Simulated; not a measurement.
# Which line is the isotropic one? ⁷Li in LiFeP₂O₇

LiFeP₂O₇ (space group Cc, No. 9). Each Fe ion has spin 5/2; the little of its spin density that sits at the other nuclei shifts their NMR lines. That density was computed with PBEsol (U = 4 eV on Fe), relaxed atoms and all moments parallel, and scaled down to the polarisation that a field gives above the ordering temperature, as S(S + 1)/(T − θ), with θ set to zero, which leaves the size of the shifts rough. The spread of the sidebands comes from the dipole fields of the ions. The spectra are drawn for 4.7 T (77.8 MHz) and 330 K, with lines of a set width; real ones are often much broader and then run together.

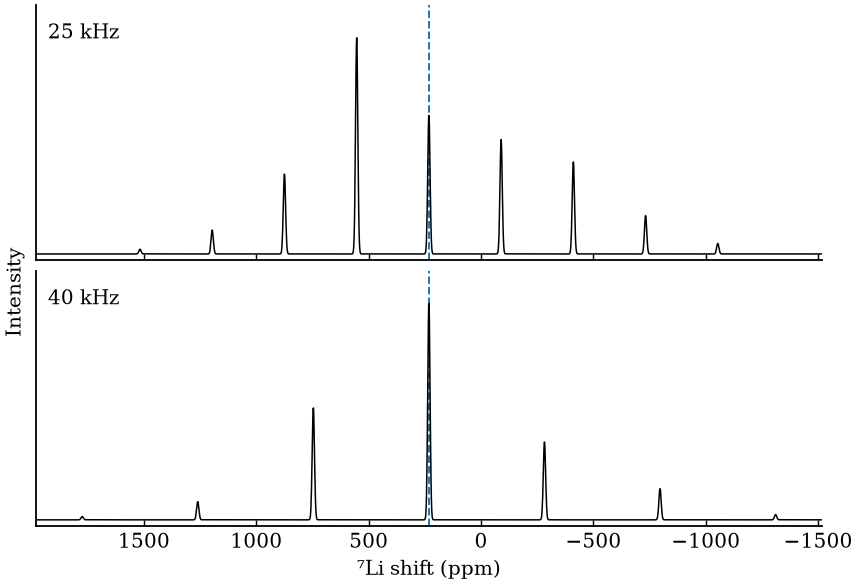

The isotropic line stands at 232 ppm (dashed) in both spectra. All others are sidebands, 321 ppm apart at 25 kHz and 514 ppm at 40 kHz, so they move when the rate changes and give themselves away. At 25 kHz a sideband is even stronger than the isotropic line. Orbital shifts and those from an anisotropic g aren't included. Quadrupolar couplings are left out too. Whether LiFeP₂O₇ takes this structure at room conditions isn't tested here.

The run (SCF and fields at the nuclei, PBEsol+U, spin-polarised, LiFeP2O7, 22 atoms, k-mesh 4×4×3, cutoff 420 eV) took 30 s on 8 threads of Arm Neoverse V1, shared host.
